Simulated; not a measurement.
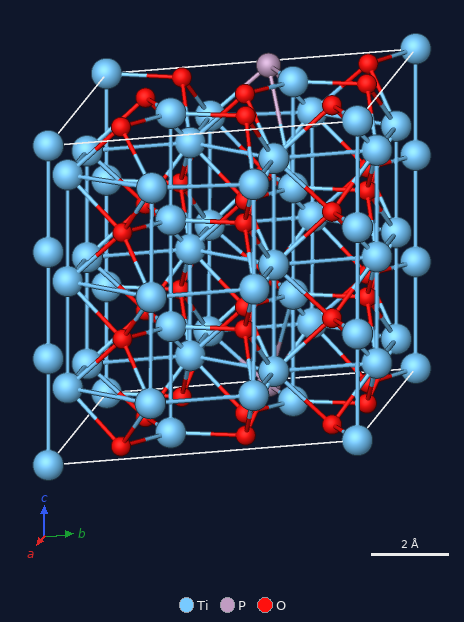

*The input geometry (ball-and-stick view of the cell of the calculation, seen slightly off an axis). An atom can appear more than once, as a periodic image.*

**Ti₂₇PO₂₆: geometry relaxation (part 1 of 3)**

Ti₂₇PO₂₆ (defect cell, 54 atoms in the cell), computed with DFT PBE, scalar-relativistic, plane waves, PAW, spin-polarised.

The structure derives from a Materials Project entry.

## What the program printed
```
settings of this run that can trade accuracy for cost: output.eigenvalues: false. Do not mix this run's numbers with those of runs without the same settings; the input reference describes each key
Engine: dft, aarch64-unknown-linux-gnu
Pseudopotentials: kind: paw
Pseudopotential: Ti, paw, valence charge 12, recommended cutoff 420 eV (normal), Ti.paw
Pseudopotential: P, paw, valence charge 5, recommended cutoff 420 eV (normal), P.paw
Pseudopotential: O, paw, valence charge 6, recommended cutoff 420 eV (normal), O.paw
Functional definition: PBE
  parameter kappa = 0.804
  parameter beta = 0.06672455060314922
  exchange = pbe_x(kappa = kappa, mu = beta*pi^2/3)
  correlation = pbe_c(beta = beta)
Crystal: 54 atoms, lattice volume = 557.440 Å³
Basis set: ecut = 420 eV, 10907 PW (Γ), exchange–correlation on 120×120×120 points (8 copies of the dense FFT grid, shifted against one another)
Bands: 298, of which v1, the nominal top of the filled ones, is band 243 counted from 1 (242 counted from 0)
Symmetry: 1 space group operations
Space group: P1 (ITA 1), of the structure as read, at distance tolerance 8.2e-5 Å
Magnetic group: BNS 1.1 (UNI 1), of the structure as read, at distance tolerance 8.2e-5 Å
k-points: 10 of 18 (time reversal used)
Non-local potential: Ti, projectors of the file, l = 0: 3, l = 1: 2, l = 2: 3, l = 3: 1
Non-local potential: P, projectors of the file, l = 0: 2, l = 1: 2, l = 2: 2
Non-local potential: O, projectors of the file, l = 0: 2, l = 1: 2, l = 2: 1
PAW form: soft (Blöchl's): semilocal exchange-correlation on the pseudo side does not see the compensation charge
PAW one-centre angular grid: Ti, 590 points (default); XC on 64 Gauss nodes
PAW one-centre angular grid: P, 110 points (default); XC on 64 Gauss nodes
PAW one-centre angular grid: O, 110 points (default); XC on 64 Gauss nodes
Initial density: superposition of atomic densities (chi_scale 0.1, normalization cell, long waves kept (reshape's long-wave potential 0.30 eV rms))
Starting moments: Σ|m| = 3 μB on 6 of 54 sites
Initial wavefunctions: pseudopotential atomic-orbital guess
Functional: x = pbe(κ = 0.804, μ = 0.2195149727645171), c = pbe(β = 0.06672455060314922)
SCF iter   1: F=—  HF=-83064.108212 eV  |F-HF|=—  |Δ(HF+E_count)|=         —  Δρ=5.79e-2 (↑5.49e-2 ↓5.79e-2)  dr2=1.33e2  dr2_m=2.42e-1  M=0.516 μB ∫|m|=1.816 μB  β_m=0.30  ethr=3.10e-3  ⟨swp⟩=6.0  Hψ=22090  notcnv=0  defer=39
Mixer restart at iter 1: flushing history
preconditioner: auto → Kerker (q_TF=auto, 2.666 Å⁻¹)  [metal: Δε(μ)=0.026 eV  Ē_g=9.079 eV  σ=0.050 eV  W_gap=0.29  n_scr=198 (ndim 8)  ℏωp=25.8 eV  f_vac=0.000  D(μ)=10.24/eV (n_scr^D=58)]
spin=Collinear: Kerker preconditioning applied to the charge; magnetization (m = ρ↑ − ρ↓) channel mixes plain (no charge-response kernel on spin).
SCF iter   2: F=—  HF=-83061.436315 eV  |F-HF|=—  |Δ(HF+E_count)|=    2.67e0  Δρ=2.83e-2 (↑2.37e-2 ↓2.83e-2)  dr2=3.52e1  dr2_m=1.45e-1  M=0.347 μB ∫|m|=1.650 μB  β_m=0.33  ethr=3.10e-3  ⟨swp⟩=3.1  Hψ=12640  notcnv=0  defer=931
SCF iter   3: F=—  HF=-83065.429288 eV  |F-HF|=—  |Δ(HF+E_count)|=    3.99e0  Δρ=1.97e-2 (↑1.56e-2 ↓1.97e-2)  dr2=2.66e1  dr2_m=9.53e-2  M=0.196 μB ∫|m|=1.458 μB  β_m=0.62  ethr=3.10e-3  ⟨swp⟩=2.4  Hψ=7437  notcnv=0  defer=951
SCF iter   4: F=—  HF=-83066.407755 eV  |F-HF|=—  |Δ(HF+E_count)|=   9.78e-1  Δρ=1.35e-2 (↑1.35e-2 ↓1.34e-2)  dr2=7.78e0  dr2_m=1.32e-2  M=0.031 μB ∫|m|=0.804 μB  β_m=0.57  ethr=3.10e-3  ⟨swp⟩=4.0  Hψ=8528  notcnv=0  defer=951
SCF iter   5: F=—  HF=-83063.782323 eV  |F-HF|=—  |Δ(HF+E_count)|=    2.63e0  Δρ=8.14e-3 (↑8.14e-3 ↓7.24e-3)  dr2=1.82e0  dr2_m=4.08e-3  M=-0.034 μB ∫|m|=0.394 μB  β_m=0.73  ethr=1.60e-3  ⟨swp⟩=3.3  Hψ=9343  notcnv=0  defer=959
SCF iter   6: F=—  HF=-83065.670023 eV  |F-HF|=—  |Δ(HF+E_count)|=    1.89e0  Δρ=6.81e-3 (↑6.70e-3 ↓6.81e-3)  dr2=1.76e0  dr2_m=1.91e-3  M=-0.003 μB ∫|m|=0.295 μB  β_m=0.59  ethr=3.76e-4  ⟨swp⟩=4.4  Hψ=11627  notcnv=0  defer=942
SCF iter   7: F=—  HF=-83065.563522 eV  |F-HF|=—  |Δ(HF+E_count)|=         —  Δρ=2.34e-3 (↑2.05e-3 ↓2.34e-3)  dr2=1.97e-1  dr2_m=2.24e-3  M=-0.020 μB ∫|m|=0.162 μB  β_m=0.59  ethr=3.63e-4  ⟨swp⟩=2.7  Hψ=6694  notcnv=0  defer=942
Mixer restart at iter 7: flushing history
SCF iter   8: F=—  HF=-83065.599595 eV  |F-HF|=—  |Δ(HF+E_count)|=   3.61e-2  Δρ=1.53e-3 (↑1.51e-3 ↓1.53e-3)  dr2=9.88e-2  dr2_m=7.70e-4  M=-0.015 μB ∫|m|=0.108 μB  β_m=0.58  ethr=4.06e-5  ⟨swp⟩=2.0  Hψ=10503  notcnv=0  defer=942
SCF iter   9: F=—  HF=-83065.594606 eV  |F-HF|=—  |Δ(HF+E_count)|=   4.99e-3  Δρ=1.10e-3 (↑1.10e-3 ↓1.09e-3)  dr2=7.29e-2  dr2_m=3.58e-4  M=-0.012 μB ∫|m|=0.080 μB  β_m=0.55  ethr=2.04e-5  ⟨swp⟩=2.0  Hψ=10654  notcnv=0  defer=942
SCF iter  10: F=—  HF=-83065.588406 eV  |F-HF|=—  |Δ(HF+E_count)|=   6.20e-3  Δρ=3.96e-4 (↑3.96e-4 ↓3.66e-4)  dr2=1.30e-2  dr2_m=5.82e-5  M=-0.007 μB ∫|m|=0.039 μB  β_m=0.65  ethr=1.50e-5  ⟨swp⟩=2.0  Hψ=6526  notcnv=0  defer=942
SCF iter  11: F=—  HF=-83065.587161 eV  |F-HF|=—  |Δ(HF+E_count)|=   1.25e-3  Δρ=2.94e-4 (↑2.78e-4 ↓2.94e-4)  dr2=2.91e-3  dr2_m=5.76e-6  M=-0.001 μB ∫|m|=0.006 μB  β_m=0.56  ethr=2.68e-6  ⟨swp⟩=2.0  Hψ=7871  notcnv=0  defer=942
SCF iter  12: F=—  HF=-83065.587147 eV  |F-HF|=—  |Δ(HF+E_count)|=   1.40e-5  Δρ=1.12e-4 (↑9.68e-5 ↓1.12e-4)  dr2=5.43e-4  dr2_m=6.44e-6  M=-0.000 μB ∫|m|=0.006 μB  β_m=0.59  ethr=5.99e-7  ⟨swp⟩=2.0  Hψ=7880  notcnv=0  defer=942
SCF iter  13: F=—  HF=-83065.587302 eV  |F-HF|=—  |Δ(HF+E_count)|=   1.55e-4  Δρ=6.07e-5 (↑4.90e-5 ↓6.07e-5)  dr2=1.31e-4  dr2_m=1.23e-6  M=0.000 μB ∫|m|=0.003 μB  β_m=0.71  ethr=1.12e-7  ⟨swp⟩=2.0  Hψ=9506  notcnv=0  defer=942
SCF iter  14: F=—  HF=-83065.587291 eV  |F-HF|=—  |Δ(HF+E_count)|=   1.11e-5  Δρ=4.77e-5 (↑4.73e-5 ↓4.77e-5)  dr2=8.03e-5  dr2_m=6.09e-8  M=0.000 μB ∫|m|=0.001 μB  β_m=0.65  ethr=2.71e-8  ⟨swp⟩=2.0  Hψ=8138  notcnv=0  defer=942
SCF iter  15: F=—  HF=-83065.587298 eV  |F-HF|=—  |Δ(HF+E_count)|=   6.53e-6  Δρ=2.31e-5 (↑2.31e-5 ↓2.17e-5)  dr2=2.67e-5  dr2_m=3.37e-8  M=0.000 μB ∫|m|=0.001 μB  β_m=0.58  ethr=1.65e-8  ⟨swp⟩=2.0  Hψ=9506  notcnv=0  defer=942
SCF iter  16: F=-83065.587294 eV  HF=-83065.587299 eV  |F-HF|=4.97e-6  |Δ(HF+E_count)|=   1.34e-6  Δρ=1.05e-5 (↑1.05e-5 ↓9.62e-6)  dr2=6.10e-6  dr2_m=5.92e-8  M=0.000 μB ∫|m|=0.001 μB  ethr=5.51e-9  ⟨swp⟩=1.0  Hψ=14756  notcnv=0
WARN: the starting moments were not kept: the SCF closed with an absolute magnetisation of 1.1e-3 μB, where they sum to 3 μB in size (6 sites). That is at most 0.1 of that sum. Measured as dr2_m measures the in/out step, that magnetisation stands 3.2e-8 eV from none, at or under the dr2_threshold of 6.3e-5 eV: it is no larger than a step whose dr2_m would equal this threshold. The system may hold no moment; this SCF shows only that its start led to no more than that. To try another start: raise the starting moments (crystal.atoms[].spin, magnetization.per_species, magnetization.initial_magnetization, or on a non-collinear deck that types none of these the spinor_matrix: blocks that start its atoms; where the total moment is fixed, keep their sum and leave initial_magnetization as it is; typed ones take the place of any that the run laid by itself, positive ones on a crystal's lanthanoids without a Hubbard term where scf.initial_density.shell_occupations: [] is typed) or, if the notice of its spin-set hold's release reads "site moments contracting" or "site moments show no strong build", lengthen the hold (scf.mixing.spin_hold: { on: { confirm: 4 } }). Each may lead to a state that holds a moment. A second SCF, from the converged charge density, with the starting moments and any scf.initial_density.shell_occupations laid on it anew, would have followed, and was not run: the deck does not ask for one (magnetization.retry_lost_moments is false, the default). To let it run, set magnetization.retry_lost_moments: true and run the deck again, where that key's refused combinations let it; where memory then withholds it, that run's warning says so.
SCF 1 converged in 16 iterations: F = -83065.587294 eV  dr2 = 6.10e-6
  greatest PAW one-centre occupation: 0.999 electrons in one spin orbital (limit 2), on the Ti atom at site 1 (counted from 0), in its partial waves of l = 0
relax step   1: F+E_penalty+E_count = -83065.58729390 eV  Δ(F+E_penalty+E_count) = +0.000e0 eV  max|allowed force component| = 7.786e0 eV/Å  Δτ_max = 0.0000 Å  (16 SCF iters, dr2 threshold 6.25e-5 eV, accepted)
Initial density: handed on by an earlier stage of this run
Starting moments: Σ|m| = 3 μB on 6 of 54 sites; this step starts from the density that it was given
Initial wavefunctions: those handed on with the density
iter 1 solved again at ethr=6.18e-4 eV; its pass at ethr=3.10e-3 eV (dr2=3.00e0 eV) is discarded
SCF iter   1: F=—  HF=-83067.631553 eV  |F-HF|=—  |Δ(HF+E_count)|=         —  Δρ=7.56e-3 (↑7.21e-3 ↓7.56e-3)  dr2=3.01e0  dr2_m=4.39e-2  M=-0.002 μB ∫|m|=0.068 μB  β_m=0.30  ethr=6.18e-4  ⟨swp⟩=1.0  Hψ=22206  notcnv=0  defer=927
preconditioner: auto → Kerker (q_TF=auto, 2.666 Å⁻¹)  [metal: Δε(μ)=0.038 eV  Ē_g=9.770 eV  σ=0.050 eV  W_gap=0.40  n_scr=198 (ndim 8)  ℏωp=25.8 eV  f_vac=0.000  D(μ)=5.73/eV (n_scr^D=20)]
spin=Collinear: Kerker preconditioning applied to the charge; magnetization (m = ρ↑ − ρ↓) channel mixes plain (no charge-response kernel on spin).
SCF iter   2: F=—  HF=-83067.875311 eV  |F-HF|=—  |Δ(HF+E_count)|=   2.44e-1  Δρ=5.20e-3 (↑4.93e-3 ↓5.20e-3)  dr2=1.52e0  dr2_m=2.31e-2  M=-0.001 μB ∫|m|=0.052 μB  β_m=0.53  ethr=6.18e-4  ⟨swp⟩=2.0  Hψ=6712  notcnv=0  defer=946
SCF iter   3: F=—  HF=-83067.950224 eV  |F-HF|=—  |Δ(HF+E_count)|=   7.49e-2  Δρ=3.29e-3 (↑3.23e-3 ↓3.29e-3)  dr2=8.18e-1  dr2_m=1.69e-3  M=0.000 μB ∫|m|=0.018 μB  β_m=0.48  ethr=3.13e-4  ⟨swp⟩=2.0  Hψ=9144  notcnv=0  defer=951
SCF iter   4: F=—  HF=-83067.803444 eV  |F-HF|=—  |Δ(HF+E_count)|=   1.47e-1  Δρ=1.13e-3 (↑1.13e-3 ↓1.13e-3)  dr2=5.61e-2  dr2_m=4.28e-4  M=0.001 μB ∫|m|=0.007 μB  β_m=0.59  ethr=1.69e-4  ⟨swp⟩=2.0  Hψ=8333  notcnv=0  defer=952
SCF iter   5: F=—  HF=-83067.841836 eV  |F-HF|=—  |Δ(HF+E_count)|=   3.84e-2  Δρ=8.35e-4 (↑8.30e-4 ↓8.35e-4)  dr2=2.27e-2  dr2_m=1.67e-4  M=0.000 μB ∫|m|=0.004 μB  β_m=0.59  ethr=1.16e-5  ⟨swp⟩=2.0  Hψ=9047  notcnv=0  defer=952
SCF iter   6: F=—  HF=-83067.852093 eV  |F-HF|=—  |Δ(HF+E_count)|=   1.03e-2  Δρ=3.81e-4 (↑3.78e-4 ↓3.81e-4)  dr2=6.64e-3  dr2_m=7.77e-6  M=0.000 μB ∫|m|=0.001 μB  β_m=0.56  ethr=4.68e-6  ⟨swp⟩=2.0  Hψ=8497  notcnv=0  defer=958
SCF iter   7: F=—  HF=-83067.851858 eV  |F-HF|=—  |Δ(HF+E_count)|=   2.35e-4  Δρ=1.82e-4 (↑1.80e-4 ↓1.82e-4)  dr2=1.75e-3  dr2_m=1.79e-7  M=0.000 μB ∫|m|=0.000 μB  β_m=0.60  ethr=1.37e-6  ⟨swp⟩=2.0  Hψ=8134  notcnv=0  defer=958
SCF iter   8: F=—  HF=-83067.851623 eV  |F-HF|=—  |Δ(HF+E_count)|=   2.35e-4  Δρ=1.09e-4 (↑1.09e-4 ↓1.08e-4)  dr2=5.91e-4  dr2_m=3.72e-7  M=-0.000 μB ∫|m|=0.000 μB  β_m=0.57  ethr=3.62e-7  ⟨swp⟩=2.0  Hψ=8134  notcnv=0  defer=958
SCF iter   9: F=—  HF=-83067.851638 eV  |F-HF|=—  |Δ(HF+E_count)|=   1.51e-5  Δρ=4.54e-5 (↑4.53e-5 ↓4.54e-5)  dr2=9.85e-5  dr2_m=2.33e-9  M=-0.000 μB ∫|m|=0.000 μB  β_m=0.67  ethr=1.22e-7  ⟨swp⟩=2.0  Hψ=6710  notcnv=0  defer=958
SCF iter  10: F=-83067.851588 eV  HF=-83067.851675 eV  |F-HF|=8.70e-5  |Δ(HF+E_count)|=   3.71e-5  Δρ=4.41e-5 (↑4.41e-5 ↓4.41e-5)  dr2=9.43e-5  dr2_m=4.58e-9  M=-0.000 μB ∫|m|=0.000 μB  ethr=2.03e-8  ⟨swp⟩=1.0  Hψ=14594  notcnv=0
the starting moments were not kept: the SCF closed with an absolute magnetisation of 8.0e-5 μB, where they sum to 3 μB in size (6 sites). That is at most 0.1 of that sum. Measured as dr2_m measures the in/out step, that magnetisation stands 1.7e-10 eV from none, at or under the dr2_threshold of 1.0e-4 eV: it is no larger than a step whose dr2_m would equal this threshold.
SCF 2 converged in 10 iterations: F = -83067.851588 eV  dr2 = 9.43e-5
[... from here on the iterations of each SCF are left out, up to the last one ...]
relax step   2: F+E_penalty+E_count = -83067.85158832 eV  Δ(F+E_penalty+E_count) = -2.264e0 eV  max|allowed force component| = 1.587e0 eV/Å  Δτ_max = 0.1948 Å  (10 SCF iters, dr2 threshold 1.00e-4 eV, accepted)
preconditioner: auto → Resta (q_TF=auto, 2.666 Å⁻¹)  ε∞=8.0  [insulator: Δε(μ)=0.059 eV  Ē_g=9.780 eV  σ=0.050 eV  W_gap=0.59  n_scr=198 (ndim 8)  ℏωp=25.8 eV  f_vac=0.000  D(μ)=4.06/eV (n_scr^D=20)  ε∞_Penn≈8.0]
spin=Collinear: Resta preconditioning applied to the charge; magnetization (m = ρ↑ − ρ↓) channel mixes plain (no charge-response kernel on spin).
the starting moments were not kept: the SCF closed with an absolute magnetisation of 1.5e-4 μB, where they sum to 3 μB in size (6 sites). That is at most 0.1 of that sum. Measured as dr2_m measures the in/out step, that magnetisation stands 5.1e-10 eV from none, at or under the dr2_threshold of 1.0e-4 eV: it is no larger than a step whose dr2_m would equal this threshold.
SCF 3 converged in 11 iterations: F = -83068.218764 eV  dr2 = 2.88e-5
relax step   3: F+E_penalty+E_count = -83068.21876407 eV  Δ(F+E_penalty+E_count) = -3.672e-1 eV  max|allowed force component| = 2.155e-1 eV/Å  Δτ_max = 0.1154 Å  (11 SCF iters, dr2 threshold 1.00e-4 eV, accepted)
preconditioner: auto → Kerker (q_TF=auto, 2.393 Å⁻¹)  [metal: Δε(μ)=0.032 eV  Ē_g=9.785 eV  σ=0.050 eV  W_gap=0.35  n_scr=144 (ndim 8)  ℏωp=25.8 eV  f_vac=0.000  D(μ)=5.30/eV (n_scr^D=20)]
spin=Collinear: Kerker preconditioning applied to the charge; magnetization (m = ρ↑ − ρ↓) channel mixes plain (no charge-response kernel on spin).
the starting moments were not kept: the SCF closed with an absolute magnetisation of 1.4e-5 μB, where they sum to 3 μB in size (6 sites). That is at most 0.1 of that sum. Measured as dr2_m measures the in/out step, that magnetisation stands 1.1e-11 eV from none, at or under the dr2_threshold of 2.9e-6 eV: it is no larger than a step whose dr2_m would equal this threshold.
SCF 4 converged in 12 iterations: F = -83068.224885 eV  dr2 = 2.43e-6
relax step   4: F+E_penalty+E_count = -83068.22488516 eV  Δ(F+E_penalty+E_count) = -6.121e-3 eV  max|allowed force component| = 7.383e-2 eV/Å  Δτ_max = 0.0276 Å  (12 SCF iters, dr2 threshold 2.90e-6 eV, accepted)
SCF iter   1: F=—  HF=-83068.226114 eV  |F-HF|=—  |Δ(HF+E_count)|=         —  Δρ=3.32e-4 (↑3.20e-4 ↓3.32e-4)  dr2=2.52e-3  dr2_m=7.60e-5  M=-0.000 μB ∫|m|=0.003 μB  β_m=0.65  ethr=1.26e-5  ⟨swp⟩=2.2  Hψ=9396  notcnv=0  defer=934
preconditioner: auto → Kerker (q_TF=auto, 2.393 Å⁻¹)  [metal: Δε(μ)=0.032 eV  Ē_g=9.785 eV  σ=0.050 eV  W_gap=0.35  n_scr=144 (ndim 8)  ℏωp=25.8 eV  f_vac=0.000  D(μ)=5.23/eV (n_scr^D=20)]
spin=Collinear: Kerker preconditioning applied to the charge; magnetization (m = ρ↑ − ρ↓) channel mixes plain (no charge-response kernel on spin).
SCF iter   2: F=—  HF=-83068.226478 eV  |F-HF|=—  |Δ(HF+E_count)|=   3.64e-4  Δρ=2.16e-4 (↑2.12e-4 ↓2.16e-4)  dr2=1.25e-3  dr2_m=1.26e-5  M=-0.000 μB ∫|m|=0.001 μB  β_m=0.44  ethr=5.19e-7  ⟨swp⟩=2.4  Hψ=9580  notcnv=0  defer=934
SCF iter   3: F=—  HF=-83068.226384 eV  |F-HF|=—  |Δ(HF+E_count)|=   9.42e-5  Δρ=1.21e-4 (↑1.17e-4 ↓1.21e-4)  dr2=5.48e-4  dr2_m=8.35e-6  M=-0.000 μB ∫|m|=0.001 μB  β_m=0.44  ethr=2.58e-7  ⟨swp⟩=2.0  Hψ=7088  notcnv=0  defer=934
SCF iter   4: F=—  HF=-83068.226347 eV  |F-HF|=—  |Δ(HF+E_count)|=   3.72e-5  Δρ=5.31e-5 (↑5.11e-5 ↓5.31e-5)  dr2=1.47e-4  dr2_m=1.40e-6  M=-0.000 μB ∫|m|=0.001 μB  β_m=0.47  ethr=1.13e-7  ⟨swp⟩=2.0  Hψ=6485  notcnv=0  defer=934
SCF iter   5: F=—  HF=-83068.226335 eV  |F-HF|=—  |Δ(HF+E_count)|=   1.20e-5  Δρ=2.20e-5 (↑2.19e-5 ↓2.20e-5)  dr2=3.00e-5  dr2_m=5.10e-9  M=-0.000 μB ∫|m|=0.000 μB  β_m=0.50  ethr=3.04e-8  ⟨swp⟩=2.0  Hψ=7641  notcnv=0  defer=934
SCF iter   6: F=—  HF=-83068.226341 eV  |F-HF|=—  |Δ(HF+E_count)|=   5.82e-6  Δρ=1.45e-5 (↑1.44e-5 ↓1.45e-5)  dr2=1.03e-5  dr2_m=2.30e-8  M=-0.000 μB ∫|m|=0.000 μB  β_m=0.51  ethr=6.18e-9  ⟨swp⟩=2.0  Hψ=8794  notcnv=0  defer=934
SCF iter   7: F=—  HF=-83068.226346 eV  |F-HF|=—  |Δ(HF+E_count)|=   5.15e-6  Δρ=8.20e-6 (↑8.18e-6 ↓8.20e-6)  dr2=4.17e-6  dr2_m=3.51e-10  M=-0.000 μB ∫|m|=0.000 μB  β_m=0.68  ethr=2.13e-9  ⟨swp⟩=2.0  Hψ=10296  notcnv=0  defer=934
SCF iter   8: F=—  HF=-83068.226347 eV  |F-HF|=—  |Δ(HF+E_count)|=   1.63e-6  Δρ=8.70e-6 (↑8.68e-6 ↓8.70e-6)  dr2=3.58e-6  dr2_m=1.47e-10  M=-0.000 μB ∫|m|=0.000 μB  β_m=0.62  ethr=8.59e-10  ⟨swp⟩=2.5  Hψ=8507  notcnv=0  defer=934
SCF iter   9: F=—  HF=-83068.226347 eV  |F-HF|=—  |Δ(HF+E_count)|=   2.40e-7  Δρ=3.45e-6 (↑3.40e-6 ↓3.45e-6)  dr2=4.38e-7  dr2_m=1.30e-10  M=-0.000 μB ∫|m|=0.000 μB  β_m=0.63  ethr=7.39e-10  ⟨swp⟩=2.0  Hψ=7976  notcnv=0  defer=934
SCF iter  10: F=—  HF=-83068.226347 eV  |F-HF|=—  |Δ(HF+E_count)|=   1.18e-7  Δρ=2.52e-6 (↑2.50e-6 ↓2.52e-6)  dr2=2.87e-7  dr2_m=9.10e-11  M=-0.000 μB ∫|m|=0.000 μB  β_m=0.56  ethr=9.02e-11  ⟨swp⟩=2.0  Hψ=10348  notcnv=0  defer=934
SCF iter  11: F=—  HF=-83068.226347 eV  |F-HF|=—  |Δ(HF+E_count)|=   2.44e-8  Δρ=1.15e-6 (↑1.14e-6 ↓1.15e-6)  dr2=5.73e-8  dr2_m=2.28e-10  M=-0.000 μB ∫|m|=0.000 μB  β_m=0.63  ethr=5.92e-11  ⟨swp⟩=2.0  Hψ=8996  notcnv=0  defer=934
SCF iter  12: F=-83068.226347 eV  HF=-83068.226347 eV  |F-HF|=6.41e-8  |Δ(HF+E_count)|=   2.67e-8  Δρ=1.22e-6 (↑1.21e-6 ↓1.22e-6)  dr2=6.95e-8  dr2_m=7.75e-11  M=-0.000 μB ∫|m|=0.000 μB  ethr=1.18e-11  ⟨swp⟩=1.2  Hψ=14267  notcnv=0
the starting moments were not kept: the SCF closed with an absolute magnetisation of 5.5e-6 μB, where they sum to 3 μB in size (6 sites). That is at most 0.1 of that sum. Measured as dr2_m measures the in/out step, that magnetisation stands 1.2e-12 eV from none, at or under the dr2_threshold of 1.0e-7 eV: it is no larger than a step whose dr2_m would equal this threshold.
SCF 5 converged in 12 iterations: F = -83068.226347 eV  dr2 = 6.95e-8
relax step   5: F+E_penalty+E_count = -83068.22634727 eV  Δ(F+E_penalty+E_count) = -1.462e-3 eV  max|allowed force component| = 6.448e-3 eV/Å  Δτ_max = 0.0103 Å  (12 SCF iters, accepted)
```

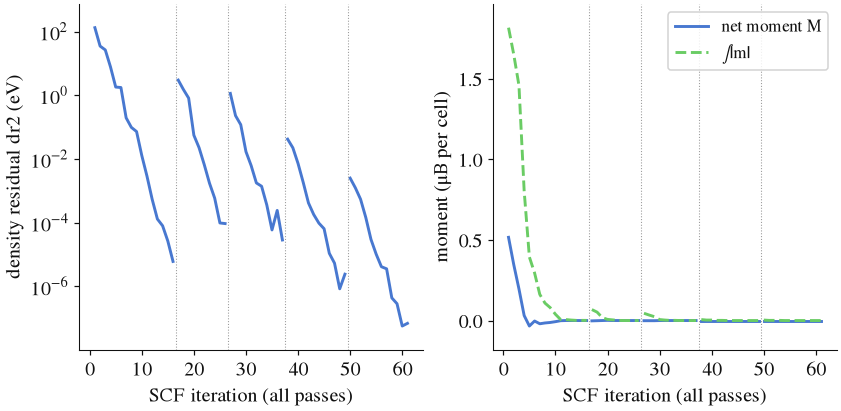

*Convergence of the self-consistent field: density residual dr2 and magnetic moment against the SCF iteration. The dotted lines part the SCF passes of the relaxation: geometry steps, rejected trials and re-solves on a re-selected basis.*

The 5 passes take 10 to 16 iterations each, 61 in all. The net moment goes from 0.5 to 0.0 μB per cell, and ∫|m| falls to zero.

The run behind this (54 atoms in its input) took 12 min on 8 threads of Arm Neoverse V1, with a peak memory of 6.7 GiB. Launch command: `dft run input.yaml --threads 8 --pin off --max-ram 16384MiB --backend cpu --events-out ev --progress --plain --runs-dir out`. The host was shared with other jobs. The program was a development build.
